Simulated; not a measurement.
CH$_{6}$SSn: molecular dynamics

CH$_{6}$SSn (Sn(SMe)H3), computed with RKS BLYP-d3bjatm/def2-SVP.

The geometry comes from this level: r2SCAN-D4/def2-SVP. Figures and captions count atoms from 1; the log counts them from 0 in places.

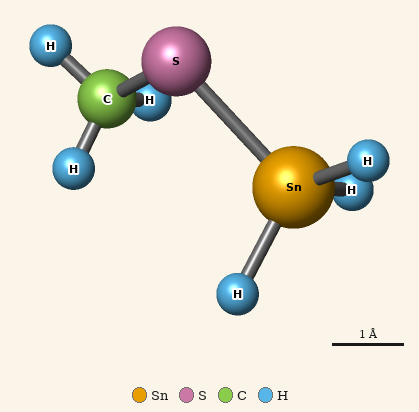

**Figure 1.** The input geometry (ball-and-stick view, seen at a tilt). Sticks mark near contacts. Bond lengths as drawn: C–H 1.10 Å, C–S 1.83 Å, H–Sn 1.71 to 1.72 Å and S–Sn 2.43 Å.

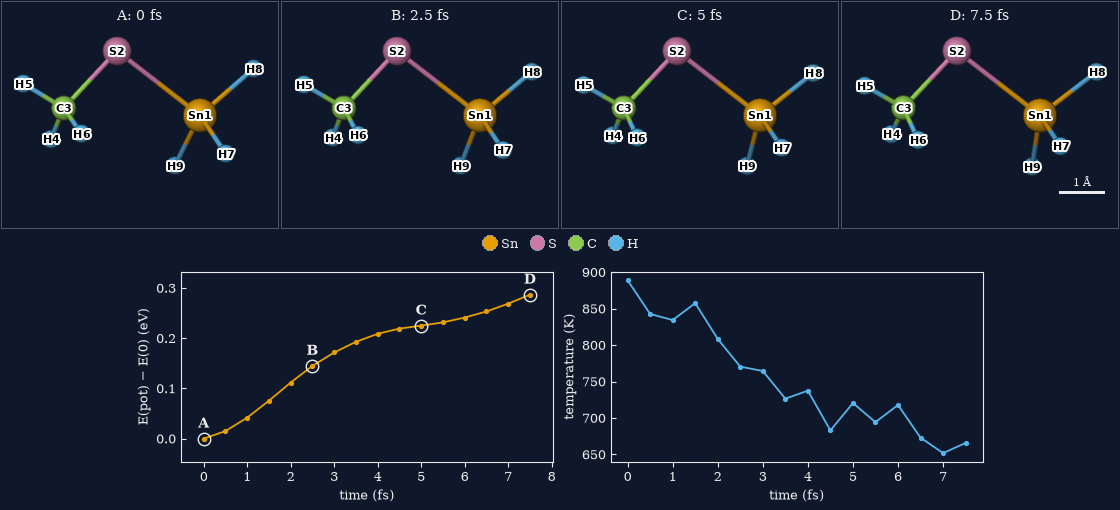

**Figure 2.** Frames of the molecular dynamics (ball-and-stick, seen at a tilt) above the curves, on which the letters mark them. The trajectory kept here has 16 frames over 7.5 fs. The temperature starts at 889 K, ranges from 652 to 889 K and averages 693 K over the second half. The potential energy ends 0.287 eV above its first value. After an unweighted best fit of the last frame on the first, the root-mean-square displacement is 0.19 Å, and H9 has moved furthest (0.37 Å).

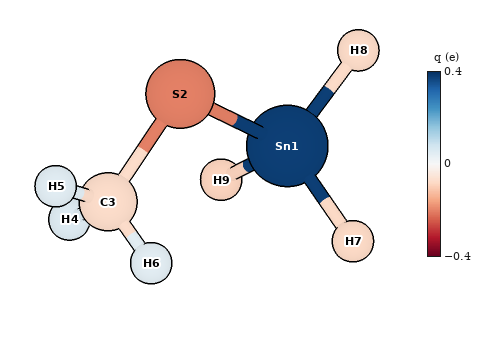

**Figure 3.** Mulliken charges, as the colour of each atom (ball-and-stick view, seen at a tilt; atoms are numbered from 1 in the order of the input). By element: Sn +0.38, S −0.20, C −0.07 and H −0.09 to +0.05 e.

The input that produced these results follows, with the program's output.

**The input**
```yaml
crystal:
  periodic: [false, false, false]
  atoms:
    - {symbol: Sn, position_ang: [-0.373653, 0.848710, -1.336158]}
    - {symbol: S, position_ang: [-0.449056, 0.805481, 1.087525]}
    - {symbol: C, position_ang: [0.354521, -0.812231, 1.393304]}
    - {symbol: H, position_ang: [-0.215582, -1.643240, 0.951451]}
    - {symbol: H, position_ang: [0.373926, -0.946218, 2.484279]}
    - {symbol: H, position_ang: [1.390359, -0.833534, 1.022695]}
    - {symbol: H, position_ang: [1.262090, 0.822385, -1.855798]}
    - {symbol: H, position_ang: [-1.154754, 2.293711, -1.804268]}
    - {symbol: H, position_ang: [-1.187851, -0.535074, -1.943029]}
basis:
  gaussian: {orbitals: def2-SVP}
hamiltonian: {xc: {name: BLYP}, dispersion: d3bjatm}
md: {timestep: 0.5 fs, n_steps: 15, ensemble: nvt_langevin, temperature: 1000, initial_velocities: maxwell_boltzmann, friction: 0.01, seed: 980}
scf: {omitted_lower_state_checks: [starts]}
```

Command:
```bash
dft run in.yaml --threads 4 --pin off --events-out ev --progress --plain --max-ram 3916MiB
```

**What the program printed**
```
Functional definition: BLYP
  name "BLYP"
  cite "Becke, Phys. Rev. A 38, 3098 (1988) doi:10.1103/PhysRevA.38.3098"
  cite "Lee, Yang & Parr, Phys. Rev. B 37, 785 (1988) doi:10.1103/PhysRevB.37.785"
  parameter beta = 0.0042
  parameter a = 0.04918
  parameter b = 0.132
  parameter c = 0.2533
  parameter d = 0.349
  exchange = b88_x(beta = beta)
  correlation = lyp_c(a = a, b = b, c = c, d = d)
these checks for a lower state are left out or cut short: starts
1002 factors; their error is unknown
mean field evaluation 1: about -17788.5235 eV, gradient 4.8e1 eV
mean field evaluation 2: about -17779.2480 eV, gradient 7.1e1 eV
mean field evaluation 4: about -17794.4569 eV, gradient 2.7e0 eV
mean field evaluation 8: about -17794.4500 eV, gradient 1.2e-1 eV
mean field evaluation 16: about -17794.4501 eV, gradient 2.9e-5 eV
mean field -17794.45007925 eV, -653.9339789010 hartree, gradient 2.9e-5 eV, S^2 0.000000; 0 other end points of the search recorded, 0 dependent functions left out
the calculation of the forces begins
reference -17794.45042898 eV, -653.9339917532 hartree; 25, 25 occupied and 63, 63 virtual orbitals, 1002 factors
md step     0: t =     0.00 fs  T =   888.9 K  F+E_penalty+E_count = -17794.87551680 eV  E_kin = 1.034080 eV  (24 SCF iters)
these checks for a lower state are left out or cut short: starts, cluster_reference, orbital_swaps, neighbouring_geometries, increment
1002 factors; their error is unknown
mean field -17794.43477006 eV, -653.9334162985 hartree, gradient 8.3e-6 eV, S^2 0.000000; 0 other end points of the search recorded, 0 dependent functions left out
[... from here on the field's lines of each further geometry are left out, up to the last ...]
md step     1: t =     0.50 fs  T =   842.7 K  F+E_penalty+E_count = -17794.86031133 eV  E_kin = 0.980379 eV  (27 SCF iters, 3 dispersion substeps)
md step     2: t =     1.00 fs  T =   834.4 K  F+E_penalty+E_count = -17794.83360583 eV  E_kin = 0.970690 eV  (27 SCF iters, 3 dispersion substeps)
md step     3: t =     1.50 fs  T =   857.6 K  F+E_penalty+E_count = -17794.79981006 eV  E_kin = 0.997694 eV  (27 SCF iters, 3 dispersion substeps)
md step     4: t =     2.00 fs  T =   808.5 K  F+E_penalty+E_count = -17794.76366786 eV  E_kin = 0.940531 eV  (28 SCF iters, 3 dispersion substeps)
md step     5: t =     2.50 fs  T =   770.5 K  F+E_penalty+E_count = -17794.73054747 eV  E_kin = 0.896327 eV  (28 SCF iters, 3 dispersion substeps)
md step     6: t =     3.00 fs  T =   764.5 K  F+E_penalty+E_count = -17794.70382118 eV  E_kin = 0.889425 eV  (27 SCF iters, 3 dispersion substeps)
md step     7: t =     3.50 fs  T =   726.6 K  F+E_penalty+E_count = -17794.68265526 eV  E_kin = 0.845307 eV  (27 SCF iters, 3 dispersion substeps)
md step     8: t =     4.00 fs  T =   737.5 K  F+E_penalty+E_count = -17794.66664511 eV  E_kin = 0.857997 eV  (27 SCF iters, 3 dispersion substeps)
md step     9: t =     4.50 fs  T =   683.0 K  F+E_penalty+E_count = -17794.65628915 eV  E_kin = 0.794574 eV  (27 SCF iters, 3 dispersion substeps)
md step    10: t =     5.00 fs  T =   720.6 K  F+E_penalty+E_count = -17794.65043626 eV  E_kin = 0.838257 eV  (27 SCF iters, 3 dispersion substeps)
md step    11: t =     5.50 fs  T =   694.4 K  F+E_penalty+E_count = -17794.64390915 eV  E_kin = 0.807777 eV  (27 SCF iters, 3 dispersion substeps)
md step    12: t =     6.00 fs  T =   717.9 K  F+E_penalty+E_count = -17794.63437567 eV  E_kin = 0.835201 eV  (27 SCF iters, 3 dispersion substeps)
md step    13: t =     6.50 fs  T =   673.0 K  F+E_penalty+E_count = -17794.62221214 eV  E_kin = 0.782966 eV  (27 SCF iters, 3 dispersion substeps)
md step    14: t =     7.00 fs  T =   651.9 K  F+E_penalty+E_count = -17794.60671250 eV  E_kin = 0.758422 eV  (27 SCF iters, 3 dispersion substeps)
the calculation of the forces begins
reference -17794.16945128 eV, -653.9236660134 hartree; 25, 25 occupied and 63, 63 virtual orbitals, 1002 factors
these checks for a lower state are left out or cut short: starts
1002 factors; their error is unknown
mean field -17794.16909728 eV, -653.9236530040 hartree, gradient 1.2e-5 eV, S^2 0.000000; 0 other end points of the search recorded, 0 dependent functions left out
the calculation of the forces begins
reference -17794.16945128 eV, -653.9236660134 hartree; 25, 25 occupied and 63, 63 virtual orbitals, 1002 factors
md step    15: t =     7.50 fs  T =   665.8 K  F+E_penalty+E_count = -17794.58884935 eV  E_kin = 0.774567 eV  (12 SCF iters, 3 dispersion substeps)
Total energy: -17794.58920336 eV, -653.9390916175 hartree
Atom 0 at    -0.380416     0.844832    -1.339346 Å, force     0.159390     0.206723    -0.936459 eV/Å
Atom 1 at    -0.392338     0.849705     1.091169 Å, force    -0.044719     0.395509     0.423138 eV/Å
Atom 2 at     0.259417    -0.832105     1.413478 Å, force     1.450145    -0.545033    -0.362025 eV/Å
Atom 3 at    -0.492296    -1.524061     1.033649 Å, force    -0.178561    -0.678396     0.217298 eV/Å
Atom 4 at     0.468673    -0.957014     2.490067 Å, force    -0.565804     0.092569     0.246670 eV/Å
Atom 5 at     1.278975    -1.124566     0.973961 Å, force    -0.923780     0.661646    -0.126717 eV/Å
Atom 6 at     1.376053     0.716397    -1.658131 Å, force    -0.636767    -0.073540    -0.169018 eV/Å
Atom 7 at    -1.097954     2.328767    -1.933944 Å, force     0.291848     0.056034     0.265554 eV/Å
Atom 8 at    -1.451836    -0.251114    -2.248858 Å, force     0.448248    -0.115513     0.441558 eV/Å
Dipole moment:     0.101275    -0.271921    -0.067597 e Å
Checks for a lower state left out: starts
```

**Trajectory as extended XYZ (Å, eV, eV/Å), 11 of the 16 frames kept, from step=0 to step=15**
```
9
Properties=species:S:1:pos:R:3:forces:R:3 step=0 time_fs=0.0 energy=-17794.87552 temperature=888.9
Sn   -0.3737    0.8487   -1.3362    0.0072  -0.0005  -0.1459
S    -0.4491    0.8055    1.0875   -0.2160   0.3963   0.3601
C     0.3545   -0.8122    1.3933    0.0756  -0.1523   0.0349
H    -0.2156   -1.6432    0.9515   -0.1002  -0.1878  -0.0963
H     0.3739   -0.9462    2.4843    0.0118  -0.0441   0.2402
H     1.3904   -0.8335    1.0227    0.2180  -0.0264  -0.0815
H     1.2621    0.8224   -1.8558    0.2576  -0.0050  -0.1036
H    -1.1548    2.2937   -1.8043   -0.1261   0.2363  -0.0901
H    -1.1879   -0.5351   -1.9430   -0.1279  -0.2165  -0.1177
9
Properties=species:S:1:pos:R:3:forces:R:3 step=2 time_fs=1.0 energy=-17794.83361 temperature=834.4
Sn   -0.3739    0.8477   -1.3365    0.0247  -0.3613   0.0233
S    -0.4408    0.8105    1.0883   -0.1662   0.4621   0.3821
C     0.3427   -0.8122    1.3955   -0.2439  -0.4727   0.2317
H    -0.2657   -1.6247    0.9453    0.1301  -0.0445   0.1875
H     0.4088   -0.9429    2.4919   -0.2505  -0.0520   0.0543
H     1.3722   -0.8831    1.0393    0.4806   0.0761  -0.4029
H     1.2570    0.8073   -1.8170    0.4381  -0.0300  -0.1921
H    -1.1373    2.2621   -1.8071   -0.3171   0.6826  -0.2023
H    -1.2238   -0.4987   -1.9771   -0.0959  -0.2602  -0.0817
9
Properties=species:S:1:pos:R:3:forces:R:3 step=3 time_fs=1.5 energy=-17794.79981 temperature=857.6
Sn   -0.3743    0.8472   -1.3364    0.0656  -0.5483   0.0926
S    -0.4368    0.8134    1.0893   -0.1422   0.4842   0.3844
C     0.3361   -0.8133    1.3968   -0.3321  -0.5470   0.2668
H    -0.2903   -1.6145    0.9442    0.2100  -0.0270   0.2917
H     0.4229   -0.9412    2.4936   -0.3622  -0.0616   0.0307
H     1.3626   -0.9068    1.0449    0.5578   0.1119  -0.5271
H     1.2577    0.7994   -1.7982    0.4810  -0.0442  -0.2212
H    -1.1284    2.2483   -1.8093   -0.4081   0.9026  -0.2595
H    -1.2434   -0.4802   -1.9942   -0.0698  -0.2706  -0.0583
9
Properties=species:S:1:pos:R:3:forces:R:3 step=4 time_fs=2.0 energy=-17794.76367 temperature=808.5
Sn   -0.3747    0.8466   -1.3364    0.1137  -0.7155   0.1353
S    -0.4327    0.8163    1.0902   -0.1215   0.5052   0.3865
C     0.3295   -0.8145    1.3982   -0.3677  -0.5843   0.3304
H    -0.3142   -1.6030    0.9449    0.2611  -0.0512   0.3616
H     0.4352   -0.9413    2.4956   -0.4635  -0.0578  -0.0091
H     1.3534   -0.9294    1.0494    0.6031   0.1406  -0.6311
H     1.2603    0.7920   -1.7805    0.4934  -0.0577  -0.2402
H    -1.1203    2.2367   -1.8142   -0.4816   1.0927  -0.3065
H    -1.2625   -0.4615   -2.0143   -0.0370  -0.2720  -0.0269
9
Properties=species:S:1:pos:R:3:forces:R:3 step=6 time_fs=3.0 energy=-17794.70382 temperature=764.5
Sn   -0.3756    0.8457   -1.3367    0.2135  -0.8831   0.1239
S    -0.4244    0.8222    1.0919   -0.0781   0.5292   0.3838
C     0.3172   -0.8175    1.4006   -0.2341  -0.6238   0.5206
H    -0.3584   -1.5794    0.9496    0.3185  -0.1490   0.4456
H     0.4547   -0.9442    2.5024   -0.6386  -0.0241  -0.1911
H     1.3401   -0.9731    1.0549    0.5045   0.2053  -0.7416
H     1.2715    0.7788   -1.7516    0.4155  -0.0793  -0.2458
H    -1.1053    2.2264   -1.8303   -0.5313   1.2928  -0.3406
H    -1.2970   -0.4227   -2.0601    0.0301  -0.2680   0.0451
9
Properties=species:S:1:pos:R:3:forces:R:3 step=8 time_fs=4.0 energy=-17794.66665 temperature=737.5
Sn   -0.3762    0.8452   -1.3371    0.2938  -0.8146   0.0135
S    -0.4163    0.8282    1.0924   -0.0430   0.5232   0.3919
C     0.3048   -0.8214    1.4027    0.1383  -0.6264   0.7221
H    -0.3986   -1.5597    0.9638    0.3066  -0.2808   0.4500
H     0.4700   -0.9477    2.5109   -0.7615   0.0326  -0.4332
H     1.3300   -1.0127    1.0504    0.1976   0.2812  -0.7231
H     1.2879    0.7655   -1.7300    0.2453  -0.0927  -0.2290
H    -1.0959    2.2288   -1.8523   -0.4583   1.2722  -0.2947
H    -1.3325   -0.3772   -2.1038    0.0812  -0.2948   0.1025
9
Properties=species:S:1:pos:R:3:forces:R:3 step=9 time_fs=4.5 energy=-17794.65629 temperature=683.0
Sn   -0.3766    0.8452   -1.3375    0.3025  -0.7090  -0.0813
S    -0.4126    0.8312    1.0924   -0.0293   0.5190   0.3968
C     0.2987   -0.8227    1.4040    0.4201  -0.6646   0.7234
H    -0.4161   -1.5509    0.9718    0.2782  -0.3423   0.4408
H     0.4747   -0.9504    2.5137   -0.7921   0.0640  -0.5126
H     1.3267   -1.0337    1.0432   -0.0560   0.3519  -0.6445
H     1.2982    0.7599   -1.7185    0.1387  -0.0959  -0.2195
H    -1.0946    2.2351   -1.8646   -0.3775   1.1732  -0.2396
H    -1.3495   -0.3554   -2.1258    0.1156  -0.2963   0.1366
9
Properties=species:S:1:pos:R:3:forces:R:3 step=10 time_fs=5.0 energy=-17794.65044 temperature=720.6
Sn   -0.3770    0.8453   -1.3379    0.3139  -0.5870  -0.2034
S    -0.4092    0.8340    1.0924   -0.0266   0.5125   0.3995
C     0.2922   -0.8238    1.4056    0.7192  -0.7082   0.6244
H    -0.4312   -1.5443    0.9802    0.2337  -0.3939   0.4261
H     0.4768   -0.9521    2.5141   -0.7935   0.0837  -0.5191
H     1.3233   -1.0530    1.0325   -0.3292   0.4320  -0.5303
H     1.3116    0.7556   -1.7059   -0.0002  -0.0978  -0.2066
H    -1.0927    2.2455   -1.8762   -0.2815   1.0357  -0.1717
H    -1.3664   -0.3353   -2.1488    0.1644  -0.2770   0.1813
9
Properties=species:S:1:pos:R:3:forces:R:3 step=12 time_fs=6.0 energy=-17794.63438 temperature=717.9
Sn   -0.3781    0.8455   -1.3385    0.3083  -0.2790  -0.4906
S    -0.4024    0.8399    1.0922   -0.0310   0.4868   0.4077
C     0.2788   -0.8267    1.4093    1.2964  -0.6395   0.3759
H    -0.4559   -1.5310    1.0015    0.0189  -0.5920   0.3153
H     0.4778   -0.9552    2.5103   -0.7531   0.1089  -0.3911
H     1.3130   -1.0847    1.0092   -0.7566   0.5618  -0.3134
H     1.3414    0.7405   -1.6849   -0.3080  -0.0921  -0.1791
H    -1.0904    2.2757   -1.8986   -0.0498   0.6659  -0.0029
H    -1.4037   -0.2964   -2.1906    0.2750  -0.2208   0.2783
9
Properties=species:S:1:pos:R:3:forces:R:3 step=14 time_fs=7.0 energy=-17794.60671 temperature=651.9
Sn   -0.3796    0.8451   -1.3391    0.2284   0.0596  -0.7989
S    -0.3955    0.8464    1.0915   -0.0392   0.4293   0.4181
C     0.2658   -0.8304    1.4124    1.5253  -0.5379  -0.0879
H    -0.4794   -1.5239    1.0229   -0.1550  -0.7042   0.2258
H     0.4728   -0.9564    2.4975   -0.6424   0.0999   0.0076
H     1.2940   -1.1113    0.9863   -0.9395   0.6388  -0.1684
H     1.3670    0.7234   -1.6675   -0.5572  -0.0772  -0.1653
H    -1.0952    2.3116   -1.9219    0.1903   0.2415   0.1824
H    -1.4358   -0.2653   -2.2306    0.3894  -0.1498   0.3867
9
Properties=species:S:1:pos:R:3:forces:R:3 step=15 time_fs=7.5 energy=-17794.58885 temperature=665.8
Sn   -0.3804    0.8448   -1.3393    0.1594   0.2067  -0.9365
S    -0.3923    0.8497    1.0912   -0.0447   0.3955   0.4231
C     0.2594   -0.8321    1.4135    1.4501  -0.5450  -0.3620
H    -0.4923   -1.5241    1.0336   -0.1786  -0.6784   0.2173
H     0.4687   -0.9570    2.4901   -0.5658   0.0926   0.2467
H     1.2790   -1.1246    0.9740   -0.9238   0.6616  -0.1267
H     1.3761    0.7164   -1.6581   -0.6368  -0.0735  -0.1690
H    -1.0980    2.3288   -1.9339    0.2918   0.0560   0.2656
H    -1.4518   -0.2511   -2.2489    0.4482  -0.1155   0.4416
```

**Summary**

| quantity | value |
| --- | --- |
| outcome | finished |
| mean temperature over the second half | 693 K |
| trajectory | 15 steps, 7.5 fs |
| ensemble | nvt_langevin |
| temperature in the input | 1000 K |
| time step | 0.5 fs |
| potential energy (last step) | −17794.5892 eV |
| mean-field energy (last step) | −17794.1695 eV |
| dispersion energy (last step) | −0.4198 eV |
| SCF solution under orbital rotations (last step) | stable |
| largest force (length of the vector) (last step) | 1.591 eV/Å |
| dipole moment (last step) | 1.43 D |
| hardware | 4 threads of Intel Xeon @ 2.50GHz, 11 GiB of memory available, shared host |
| wall time | 16 s (CPU time 55 s) |
| peak memory | 0.16 GiB |

**Remarks**

So short a trajectory is not equilibrated. The logged temperature at the start can lie below the typed one, since it is counted over all degrees of freedom. The mean temperature stays far from the 1000 K of the thermostat over the second half: the run isn't equilibrated.
